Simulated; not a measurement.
# GdCo₂Ge₂: which moments are parallel?

GdCo₂Ge₂ in the tetragonal space group I4/mmm. Collinear spins, PBEsol+U. Arrows show the moments; their direction in space is only a way to draw them. Other atoms are drawn small. Thin lines mark a cell that repeats in the calculation.

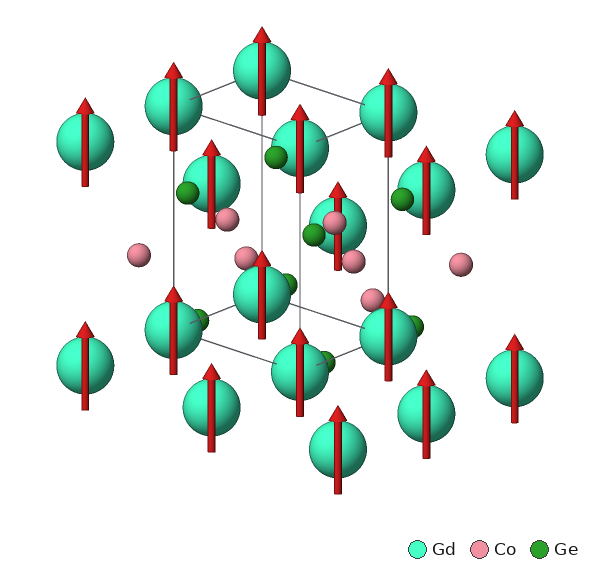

The Gd atoms carry 7.09 μB each, as the program attributes them to the atoms. The cell that ran holds one such atom, so the moments of all Gd atoms are parallel by construction. Whether this order is the lowest in energy takes runs of other orders to tell.

Cost of the run (SCF, PBEsol+U, spin-polarised, GdCo2Ge2, 5 atoms, k-mesh 16×16×16, cutoff 420 eV): 4.6 min of wall time on 4 threads of Arm Neoverse V1, shared host.
